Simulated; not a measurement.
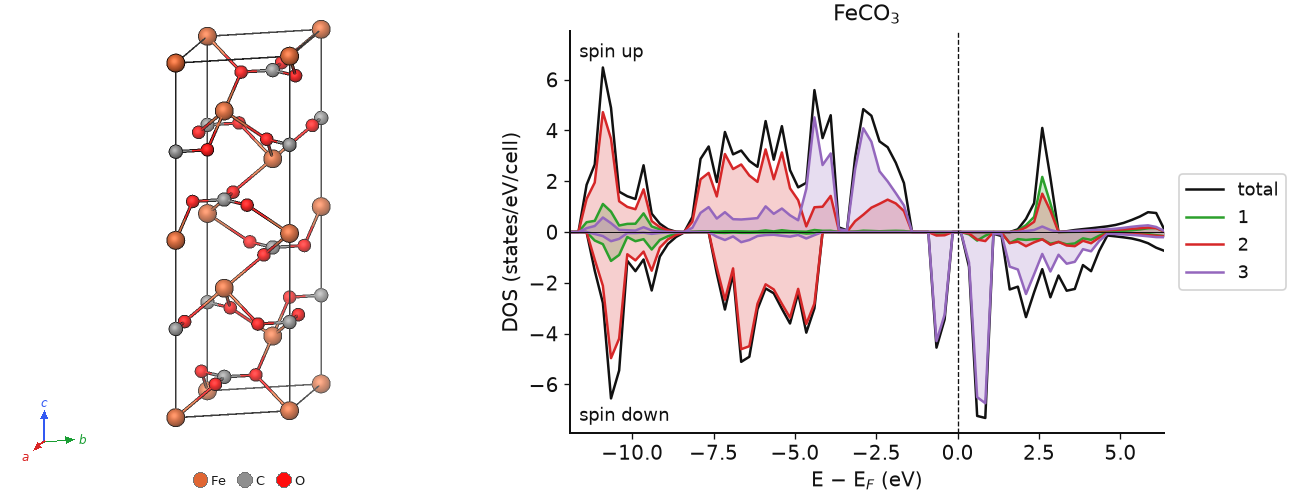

Density of states, beside the structure. Energies are counted from the Fermi level. The partial curves are projected on Löwdin-orthogonalised atomic shells. Spin-down states are drawn negative.

Structure: FeCO₃, space group R-3c, 10 atoms in the cell, a database entry, rescaled.

DFT with r2SCAN, PAW plane waves, spin-polarised, 5×5×5 k mesh, 500 eV cutoff.

Assign each number in the legend. The candidates: C, Fe, O.

1 is C; 2 is O; 3 is Fe.

Metal or insulator, going by the density of states?

There is a gap; over the k points computed it is 0.71 eV.

Gaps of Fe, Co and Ni magnets come out somewhat low on these PAW datasets. The run kept no symmetry, so the electronic state (orbital or magnetic order) can be less symmetric than the lattice. The cell is at 13 GPa in this functional.

The run behind this (10 atoms in its input) took 3.6 min of wall time on 2 threads (processor not recorded). The program was a development build.
